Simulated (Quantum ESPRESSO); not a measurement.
# Bands by layer and vacuum level of monolayer T-ZrS2, strain +2 %, part 3 of 3

Wanted: the bands by layer, the work function or ionisation potential, and valence spectra of monolayer T-ZrS2, strain +2 %.

Quantum ESPRESSO 7.5; DFT, PBEsol, plane waves, ultrasoft GBRV pseudopotentials, scalar-relativistic.

So far, gap on the k-mesh (eV): step 2 (relaxation) 1.27; step 3 (self-consistent run) 1.28.

## (5) Bands by layer

The bands are solved at chosen points on the fixed potential, and their plane-wave coefficients give each state's share by layer.

Contents of bands.in:

```
&control
  calculation = 'bands'
  prefix = 'pes'
  outdir = './tmp'
  pseudo_dir = './pp'
  verbosity = 'high'
/
&system
  ibrav = 0
  nat = 3
  ntyp = 2
  ecutwfc = 40.0
  ecutrho = 200.0
  occupations = 'smearing'
  nbnd = 20
  smearing = 'fd'
  degauss = 0.00147
/
&electrons
  conv_thr = 1.8e-08
  mixing_beta = 0.3
  electron_maxstep = 120
  mixing_mode = 'local-TF'
  diago_full_acc = .true.
/
ATOMIC_SPECIES
S 32.0600 s_pbesol_v1.4.uspp.F.UPF
Zr 91.2240 zr_pbesol_v1.uspp.F.UPF
CELL_PARAMETERS angstrom
 3.702598950 0.000000000 0.000000000
 -1.851299480 3.206543260 0.000000000
 0.000000000 0.000000000 17.915639650
ATOMIC_POSITIONS crystal
S 0.333333330 0.666666670 0.578636250
Zr 0.000000000 0.000000000 0.500000000
S 0.666666670 0.333333330 0.421363750
K_POINTS crystal
48
 0.33333333 0.33333333 0.00000000 1
 0.31666667 0.31666667 0.00000000 1
 0.30000000 0.30000000 0.00000000 1
 0.28333333 0.28333333 0.00000000 1
 0.26666667 0.26666667 0.00000000 1
 0.25000000 0.25000000 0.00000000 1
 ! [... 40 more points ...]
 0.36666667 0.26666667 0.00000000 1
 0.35000000 0.30000000 0.00000000 1
```

Run with:

```bash
> OMP_NUM_THREADS=1 mpirun -n 4 pw.x -nk 4 -in bands.in > bands.out
```

The program printed:

```text
[banner, memory and clock lines left out]
Program PWSCF v.7.5 starts

          URL

     Atomic positions and unit cell read from directory:
     ./tmp/pes.save/

     Message from routine setup:
     using ibrav=0 with symmetry is DISCOURAGED, use correct ibrav instead

     G-vector sticks info

     bravais-lattice index     =            0
     lattice parameter (alat)  =       6.9969  a.u.
     unit-cell volume          =    1435.3992 (a.u.)^3
     number of atoms/cell      =            3
     number of atomic types    =            2
     number of electrons       =        24.00
     number of Kohn-Sham states=           20
     kinetic-energy cutoff     =      40.0000  Ry
     charge density cutoff     =     200.0000  Ry
     Exchange-correlation= SLA  PW   PSX  PSC
                           (   1   4  10   8   0   0   0)

     celldm(1)=   6.996898  celldm(2)=   0.000000  celldm(3)=   0.000000
     celldm(4)=   0.000000  celldm(5)=   0.000000  celldm(6)=   0.000000

     crystal axes: (cart. coord. in units of alat)
               a(1) = (   1.000000   0.000000   0.000000 )
               a(2) = (  -0.500000   0.866025   0.000000 )
               a(3) = (   0.000000   0.000000   4.838666 )

     reciprocal axes: (cart. coord. in units 2 pi/alat)
               b(1) = (  1.000000  0.577351 -0.000000 )
               b(2) = (  0.000000  1.154701  0.000000 )
               b(3) = (  0.000000 -0.000000  0.206669 )

     PseudoPot. # 1 for S  read from file:
     ./pp/s_pbesol_v1.4.uspp.F.UPF
     Pseudo is Ultrasoft + core correction, Zval =  6.0
     Generated by new atomic code, or converted to UPF format
     Using radial grid of  907 points,  6 beta functions with:
                l(1) =   0
                l(2) =   0
                l(3) =   1
                l(4) =   1
                l(5) =   2
                l(6) =   2
     Q(r) pseudized with  8 coefficients,  rinner =    1.300   1.300   1.300
                                                       1.300   1.300

     PseudoPot. # 2 for Zr read from file:
     ./pp/zr_pbesol_v1.uspp.F.UPF
     Pseudo is Ultrasoft + core correction, Zval = 12.0
     Generated by new atomic code, or converted to UPF format
     Using radial grid of  887 points,  6 beta functions with:
                l(1) =   0
                l(2) =   0
                l(3) =   1
                l(4) =   1
                l(5) =   2
                l(6) =   2
     Q(r) pseudized with  6 coefficients,  rinner =    1.200   1.200   1.200
                                                       1.200   1.200

     atomic species   valence    mass     pseudopotential
     S                 6.00    32.06000     S ( 1.00)
     Zr               12.00    91.22400     Zr( 1.00)

     12 Sym. Ops., with inversion, found

                                    s                        frac. trans.

      isym =  1     identity

 cryst.   s( 1) = (     1          0          0      )
                  (     0          1          0      )
                  (     0          0          1      )

 cart.    s( 1) = (  1.0000000 -0.0000000  0.0000000 )
                  (  0.0000000  1.0000000  0.0000000 )
                  (  0.0000000  0.0000000  1.0000000 )

      isym =  2     180 deg rotation - cart. axis [1,0,0]

 cryst.   s( 2) = (     1          0          0      )
                  (    -1         -1          0      )
                  (     0          0         -1      )

 cart.    s( 2) = (  1.0000000  0.0000000  0.0000000 )
                  (  0.0000000 -1.0000000  0.0000000 )
                  (  0.0000000  0.0000000 -1.0000000 )

      isym =  3     120 deg rotation - cryst. axis [0,0,1]

 cryst.   s( 3) = (     0          1          0      )
                  (    -1         -1          0      )
                  (     0          0          1      )

 cart.    s( 3) = ( -0.5000000 -0.8660258  0.0000000 )
                  (  0.8660250 -0.5000000  0.0000000 )
                  (  0.0000000  0.0000000  1.0000000 )

      isym =  4     120 deg rotation - cryst. axis [0,0,-1]

 cryst.   s( 4) = (    -1         -1          0      )
                  (     1          0          0      )
                  (     0          0          1      )

 cart.    s( 4) = ( -0.5000000  0.8660258  0.0000000 )
                  ( -0.8660250 -0.5000000  0.0000000 )
                  (  0.0000000  0.0000000  1.0000000 )

      isym =  5     180 deg rotation - cryst. axis [0,1,0]

 cryst.   s( 5) = (    -1         -1          0      )
[...]
cart.    s( 5) = ( -0.5000000 -0.8660258  0.0000000 )
[...]
isym =  6     180 deg rotation - cryst. axis [1,1,0]

 cryst.   s( 6) = (     0          1          0      )
[...]
cart.    s( 6) = ( -0.5000000  0.8660258  0.0000000 )
[...]
isym =  7     inversion

 cryst.   s( 7) = (    -1          0          0      )
[...]
cart.    s( 7) = ( -1.0000000  0.0000000  0.0000000 )
[...]
isym =  8     inv. 180 deg rotation - cart. axis [1,0,0]

 cryst.   s( 8) = (    -1          0          0      )
[...]
cart.    s( 8) = ( -1.0000000 -0.0000000  0.0000000 )
[...]
isym =  9     inv. 120 deg rotation - cryst. axis [0,0,1]

 cryst.   s( 9) = (     0         -1          0      )
[...]
cart.    s( 9) = (  0.5000000  0.8660258  0.0000000 )
[...]
isym = 10     inv. 120 deg rotation - cryst. axis [0,0,-1]

 cryst.   s(10) = (     1          1          0      )
[...]
cart.    s(10) = (  0.5000000 -0.8660258  0.0000000 )
[...]
isym = 11     inv. 180 deg rotation - cryst. axis [0,1,0]

 cryst.   s(11) = (     1          1          0      )
                  (     0         -1          0      )
                  (     0          0          1      )

 cart.    s(11) = (  0.5000000  0.8660258  0.0000000 )
                  (  0.8660250 -0.5000000  0.0000000 )
                  (  0.0000000  0.0000000  1.0000000 )

      isym = 12     inv. 180 deg rotation - cryst. axis [1,1,0]

 cryst.   s(12) = (     0         -1          0      )
                  (    -1          0          0      )
                  (     0          0          1      )

 cart.    s(12) = (  0.5000000 -0.8660258  0.0000000 )
                  ( -0.8660250 -0.5000000  0.0000000 )
                  (  0.0000000  0.0000000  1.0000000 )

   Cartesian axes

     site n.     atom                  positions (alat units)
         1        S      tau(   1) = (  -0.0000000   0.5773500   2.7998275  )
[...]
k(    7) = (   0.2333333   0.4041454   0.0000000), wk =   0.0416667
        k(    8) = (   0.2166667   0.3752779   0.0000000), wk =   0.0416667
        k(    9) = (   0.2000000   0.3464103   0.0000000), wk =   0.0416667
        k(   10) = (   0.1833333   0.3175428   0.0000000), wk =   0.0416667
        k(   11) = (   0.1666667   0.2886753   0.0000000), wk =   0.0416667
        k(   12) = (   0.1500000   0.2598077   0.0000000), wk =   0.0416667
        k(   13) = (   0.1333333   0.2309402   0.0000000), wk =   0.0416667
        k(   14) = (   0.1166667   0.2020727   0.0000000), wk =   0.0416667
        k(   15) = (   0.1000000   0.1732052   0.0000000), wk =   0.0416667
        k(   16) = (   0.0833333   0.1443376   0.0000000), wk =   0.0416667
[...]
cryst. coord.
[...]
k(   41) = (   0.4666667   0.0666667   0.0000000), wk =   0.0416667
        k(   42) = (   0.4500000   0.1000000   0.0000000), wk =   0.0416667
        k(   43) = (   0.4333333   0.1333333   0.0000000), wk =   0.0416667
        k(   44) = (   0.4166667   0.1666667   0.0000000), wk =   0.0416667
        k(   45) = (   0.4000000   0.2000000   0.0000000), wk =   0.0416667
        k(   46) = (   0.3833333   0.2333333   0.0000000), wk =   0.0416667
        k(   47) = (   0.3666667   0.2666667   0.0000000), wk =   0.0416667
        k(   48) = (   0.3500000   0.3000000   0.0000000), wk =   0.0416667

     Dense  grid:    68553 G-vectors     FFT dimensions: (  32,  32, 160)

     Smooth grid:    49043 G-vectors     FFT dimensions: (  30,  30, 144)

     Dynamical RAM for                 wfc:       1.87 MB

     Dynamical RAM for     wfc (w. buffer):       1.87 MB

     Dynamical RAM for           str. fact:       2.09 MB

     Dynamical RAM for           local pot:       0.00 MB

     Dynamical RAM for          nlocal pot:       5.05 MB

     Dynamical RAM for                qrad:       2.27 MB

     Dynamical RAM for          rho,v,vnew:       6.89 MB

     Dynamical RAM for           G-vectors:       4.30 MB

     Dynamical RAM for          h,s,v(r/c):       0.07 MB

     Dynamical RAM for          <psi|beta>:       0.02 MB

     Dynamical RAM for                 psi:       3.74 MB

     Dynamical RAM for                hpsi:       3.74 MB

     Dynamical RAM for                spsi:       3.74 MB

     Dynamical RAM for      wfcinit/wfcrot:       3.75 MB

     Dynamical RAM for           addusdens:      49.95 MB

     The potential is recalculated from file :
     ./tmp/pes.save/charge-density

     negative rho (up, down):  6.358E-02 0.000E+00
     Starting wfcs are   21 randomized atomic wfcs

     Band Structure Calculation
     Davidson diagonalization with overlap

     Computing kpt #:     1  of    12 on this pool

     Computing kpt #:     2  of    12 on this pool

     Computing kpt #:     3  of    12 on this pool

     Computing kpt #:     4  of    12 on this pool

     Computing kpt #:     5  of    12 on this pool

     Computing kpt #:     6  of    12 on this pool

     Computing kpt #:     7  of    12 on this pool

     Computing kpt #:     8  of    12 on this pool

     Computing kpt #:     9  of    12 on this pool

     Computing kpt #:    10  of    12 on this pool

     Computing kpt #:    11  of    12 on this pool

     Computing kpt #:    12  of    12 on this pool

     ethr =  7.50E-11,  avg # of iterations = 63.1

     End of band structure calculation

          k = 0.3333 0.5774 0.0000 (  6135 PWs)   bands (ev):

   -50.9311 -29.0706 -29.0705 -28.9883 -13.3983 -13.3983  -5.4299  -5.4299
    -5.3037  -3.9211  -3.9211  -3.6828   0.0438   0.9921   0.9921   3.1364
     3.1364   6.5415   6.7749   6.8474

          k = 0.3167 0.5485 0.0000 (  6137 PWs)   bands (ev):

   -50.9312 -29.0826 -29.0572 -28.9885 -13.4229 -13.3785  -5.5285  -5.4290
    -5.1853  -3.9638  -3.9242  -3.6401   0.0411   0.9394   1.0386   2.9901
     3.3036   6.5228   6.5592   6.7426

          k = 0.3000 0.5196 0.0000 (  6143 PWs)   bands (ev):

   -50.9314 -29.0920 -29.0437 -28.9891 -13.4445 -13.3726  -5.6361  -5.4214
    -5.0264  -4.0377  -3.9484  -3.5481   0.0395   0.8754   1.0783   2.8658
     3.4802   6.3245   6.4665   6.6048

          k = 0.2833 0.4907 0.0000 (  6139 PWs)   bands (ev):

   -50.9319 -29.0983 -29.0302 -28.9902 -13.4624 -13.3827  -5.7067  -5.4117
    -4.8758  -4.1045  -3.9945  -3.4363   0.0417   0.8028   1.1071   2.7650
     3.6398   6.1118   6.3425   6.5178

          k = 0.2667 0.4619 0.0000 (  6141 PWs)   bands (ev):

   -50.9325 -29.1011 -29.0172 -28.9916 -13.4758 -13.4101  -5.7358  -5.4046
    -4.7435  -4.1480  -4.0595  -3.3134   0.0433   0.7240   1.1312   2.6825
     3.7495   5.9399   6.1812   6.4809

          k = 0.2500 0.4330 0.0000 (  6155 PWs)   bands (ev):

   -50.9333 -29.1003 -29.0058 -28.9923 -13.4845 -13.4549  -5.7229  -5.4041
    -4.6404  -4.1593  -4.1350  -3.1833   0.0371   0.6409   1.1617   2.6093
     3.7757   5.8251   6.0116   6.4700

          k = 0.2333 0.4041 0.0000 (  6141 PWs)   bands (ev):

   -50.9343 -29.0957 -29.0014 -28.9871 -13.5163 -13.4883  -5.6696  -5.4112
    -4.5840  -4.2024  -4.1340  -3.0494   0.0195   0.5552   1.2053   2.5389
     3.7016   5.7604   5.8244   6.4723

          k = 0.2167 0.3753 0.0000 (  6139 PWs)   bands (ev):

   -50.9355 -29.0876 -29.0034 -28.9765 -13.5926 -13.4873  -5.5802  -5.4240
    -4.5969  -4.2353  -4.0723  -2.9157  -0.0073   0.4686   1.2573   2.4730
     3.5412   5.6128   5.7036   6.4104

          k = 0.2000 0.3464 0.0000 (  6143 PWs)   bands (ev):

[...]
3.3271   5.3846   5.6067   6.2491

          k = 0.1833 0.3175 0.0000 (  6147 PWs)   bands (ev):

[...]
3.0924   5.1518   5.4572   6.0460

          k = 0.1667 0.2887 0.0000 (  6139 PWs)   bands (ev):

[...]
2.8649   4.9232   5.2733   5.8250

          k = 0.1500 0.2598 0.0000 (  6135 PWs)   bands (ev):

[...]
2.6676   4.7029   5.0767   5.5982

          k = 0.1333 0.2309 0.0000 (  6131 PWs)   bands (ev):

[...]
2.5963   4.4922   4.8813   5.3714

          k = 0.1167 0.2021 0.0000 (  6115 PWs)   bands (ev):

[...]
2.7074   4.2905   4.6949   5.1493

          k = 0.1000 0.1732 0.0000 (  6093 PWs)   bands (ev):

[...]
2.8211   4.0961   4.5216   4.9386

          k = 0.0833 0.1443 0.0000 (  6091 PWs)   bands (ev):

[...]
2.9287   3.9092   4.3637   4.7489

[...]
k = 0.4667 0.3464 0.0000 (  6149 PWs)   bands (ev):

[...]
4.1764   4.4134   5.1432   6.4806

          k = 0.4500 0.3753 0.0000 (  6141 PWs)   bands (ev):

[...]
4.1149   4.6454   5.2863   6.6485

          k = 0.4333 0.4041 0.0000 (  6155 PWs)   bands (ev):

[...]
4.0277   4.9090   5.4786   6.8540

          k = 0.4167 0.4330 0.0000 (  6165 PWs)   bands (ev):

[...]
3.9156   5.1962   5.7090   6.9094

          k = 0.4000 0.4619 0.0000 (  6155 PWs)   bands (ev):

   -50.9320 -29.1176 -29.0089 -28.9906 -13.5573 -13.2890  -6.0072  -5.3141
    -4.5335  -4.1850  -3.9881  -3.4038  -0.1868   1.0049   1.0598   2.8791
     3.7812   5.5025   5.9601   6.8725

          k = 0.3833 0.4907 0.0000 (  6153 PWs)   bands (ev):

   -50.9316 -29.1072 -29.0249 -28.9897 -13.5120 -13.3158  -5.8642  -5.3637
    -4.7485  -4.1037  -3.9835  -3.4760  -0.0733   0.9551   1.0613   2.8654
     3.6289   5.8235   6.2050   6.8547

          k = 0.3667 0.5196 0.0000 (  6151 PWs)   bands (ev):

   -50.9314 -29.0957 -29.0410 -28.9890 -13.4682 -13.3437  -5.7093  -5.3991
    -4.9695  -4.0240  -3.9592  -3.5596   0.0010   0.9364   1.0533   2.9057
     3.4652   6.1544   6.4030   6.8594

          k = 0.3500 0.5485 0.0000 (  6149 PWs)   bands (ev):

   -50.9312 -29.0835 -29.0565 -28.9885 -13.4292 -13.3715  -5.5489  -5.4207
    -5.1724  -3.9530  -3.9350  -3.6413   0.0360   0.9522   1.0306   2.9988
     3.2979   6.4878   6.5132   6.8752

     XML data file, pseudopotentials, collected wavefunctions

                                        0.00s GPU  (     821 calls)
```

Run time: 27 s. Hardware: 4 MPI ranks of Intel Xeon Platinum 8488C (Sapphire Rapids), shared host; 1.8 min of CPU time.

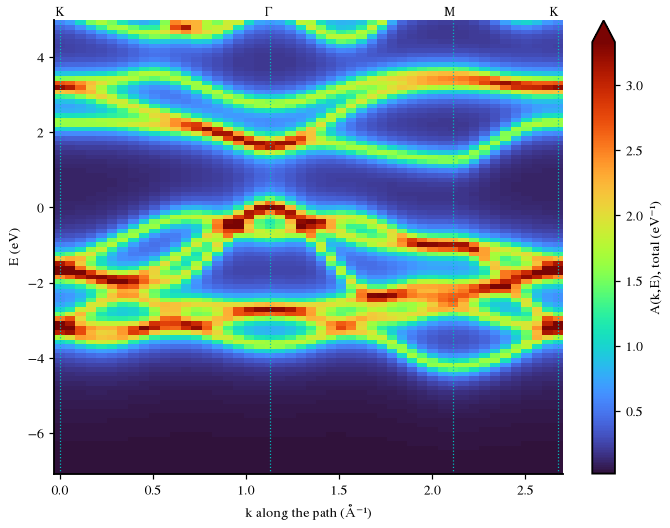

A(k,E), total over k along the path and E. Zero: valence-band maximum.

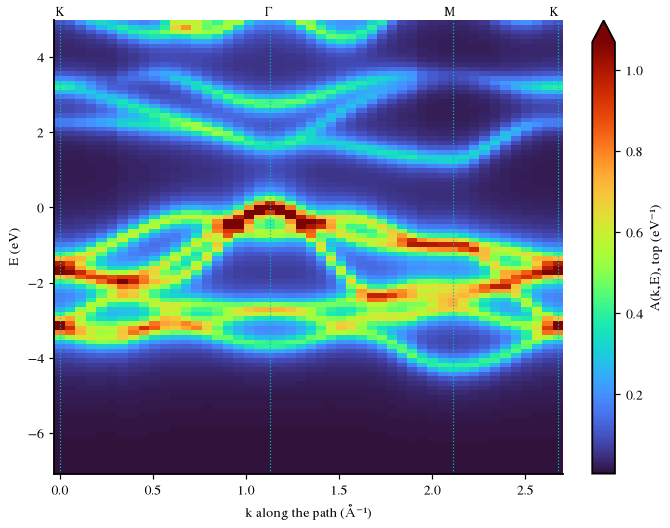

A(k,E), top over k along the path and E. Zero: valence-band maximum.

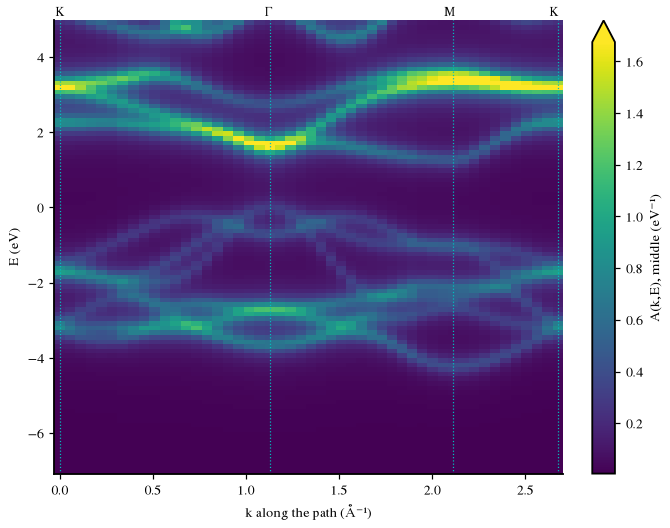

A(k,E), middle over k along the path and E. Zero: valence-band maximum.

Peaks of A(k,E) at the labelled points: for each region the eleven nearest the zero at most, each over 6 % of that point's highest, and the highest may be left out; weight and spread sum the levels within three half widths or 0.3 eV, so near peaks share levels. Peaks of the spectral function, the first 40 of 48 rows:

```tsv
point	weight on	E (eV)	A (1/eV)	weight near the peak	rms spread of levels (eV)
K	total	-3.17	4.492	3	0.06
K	total	-1.67	3.976	3	0.112
K	total	2.27	1.759	1	0
K	total	3.21	3.284	2	0
K	top	-3.17	1.199	0.804	0.061
K	top	-1.65	1.139	0.903	0.117
K	top	2.27	0.175	0.095	0
K	top	3.21	0.397	0.241	0
K	middle	-3.17	0.809	0.532	0.057
K	middle	-1.69	0.961	0.622	0.068
K	middle	2.27	0.875	0.498	0
K	middle	3.21	1.765	1.082	0
Γ	total	-3.63	1.765	1	0
Γ	total	-2.73	3.298	2	0
Γ	total	-0.69	1.902	1	0
Γ	total	0.01	3.383	2	0
Γ	total	1.65	3.319	2	0
Γ	total	2.75	1.758	1	0
Γ	top	-3.63	0.44	0.251	0
Γ	top	-2.73	0.73	0.439	0
Γ	top	-0.69	0.571	0.291	0
Γ	top	0.01	1.277	0.772	0
Γ	top	1.65	0.372	0.207	0
Γ	top	2.75	0.466	0.273	0
Γ	middle	-3.63	0.701	0.403	0
Γ	middle	-2.73	1.204	0.733	0
Γ	middle	-0.71	0.4	0.222	0
Γ	middle	0.01	0.291	0.143	0
Γ	middle	1.65	1.836	1.138	0
Γ	middle	2.75	0.441	0.232	0
M	total	-4.21	1.669	1	0
M	total	-2.41	2.755	3	0.231
M	total	-2.15	2.447	3	0.231
M	total	-1.01	3.191	2	0.04
M	total	1.29	1.667	1	0
M	total	3.43	2.486	2	0.111
M	top	-4.21	0.409	0.244	0
M	top	-2.61	0.733	0.833	0.237
M	top	-2.43	0.734	0.833	0.237
M	top	-2.15	0.66	0.833	0.237
```

States with weight above 0.08 nearest the zero at K of the zone, within the window kept, -4.2 to 5.0 eV (levels that the program groups as degenerate share a row):

```tsv
E (eV)	weight, total	weight, top	weight, middle
-3.21	2.00	0.51	0.38
-3.08	1.00	0.29	0.15
-1.70	2.00	0.54	0.57
-1.46	1.00	0.36	0.06
2.27	1.00	0.10	0.50
3.21	2.00	0.24	1.08
```

States with weight above 0.08 nearest the zero at Γ of the zone, within the window kept, -4.2 to 5.0 eV (levels that the program groups as degenerate share a row):

```tsv
E (eV)	weight, total	weight, top	weight, middle
-3.64	1.00	0.25	0.40
-2.73	2.00	0.44	0.73
-0.71	1.00	0.29	0.22
0.00	2.00	0.77	0.14
1.65	2.00	0.21	1.14
2.75	1.00	0.27	0.23
```

States with weight above 0.08 nearest the zero at M of the zone, within the window kept, -4.2 to 5.0 eV (levels that the program groups as degenerate share a row):

```tsv
E (eV)	weight, total	weight, top	weight, middle
-4.22	1.00	0.24	0.24
-2.67	1.00	0.32	0.15
-2.41	1.00	0.24	0.17
-2.11	1.00	0.27	0.28
-1.05	1.00	0.30	0.20
-0.97	1.00	0.31	0.11
1.28	1.00	0.21	0.29
3.31	1.00	0.02	0.79
3.53	1.00	0.04	0.64
```

## (6) Outcome

```yaml
ionisation_potential: 6.51 eV
electron_affinity_kohn_sham: 5.23 eV
```

**Reading.** The valence top of monolayer T-ZrS2, strain +2 % lies 6.51 eV below the vacuum and the lowest empty level 5.23 eV. The gap on the path is indirect, from Γ to M. The strain counts from the parent's lattice, not from this functional's own. The affinity uses the Kohn–Sham gap, which is too small, so the true affinity is lower and the true ionisation potential usually higher.

[Logs are printed without paths, hosts, clocks, repeated set-up lines and the standing remarks that a program may print on its own settings, such as how far it seeks lower states.]

[Hosts, paths, dates, database ids (printed as entryN), source tags and the programs' standing remarks are cut or masked in the printed files.]

[Maps of the electrostatic potential energy from the unnamed code leave out the sawtooth potential of an applied field or a dipole correction, so their vacuum need not be flat; work functions include it.]
